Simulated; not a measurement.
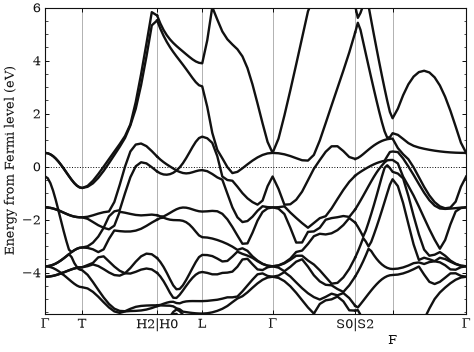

Band structure. Energies are counted from the Fermi level.

Question: What lattice type does the k path imply?

Answer: A rhombohedral lattice: the path Γ–T–H2|H0–L–Γ–S0|S2–F–Γ runs through the special points of its Brillouin zone.

The material is IrPt, space group R-3m (No. 166), 2 atoms in the cell.

Method: DFT r2SCAN, scalar-relativistic, plane waves, PAW, no spin polarisation, 24×24×24 k mesh, 500 eV cutoff.

Question: Is there a gap at the Fermi level?

Answer: A metal: bands cross the Fermi level along this path.

Question: Which levels at Γ lie nearest to the Fermi level?

Answer: At Γ the nearest levels lie 0.38 eV below and 0.52 eV above the Fermi level.

Question: On which lines of the path do bands cross the Fermi level?

Answer: Bands cross the Fermi level on every line of the path.

The cell is at −7 GPa in this functional. Spin-orbit coupling is left out, which matters for Pt and Ir.

Time and hardware: the r2SCAN single point behind this (2 atoms in its input) needed 1.7 min of wall time on one thread of AMD EPYC 9R45 (Zen 5), with a peak memory of 1.7 GiB. The host was shared, so the time is rough. The program was a development build.
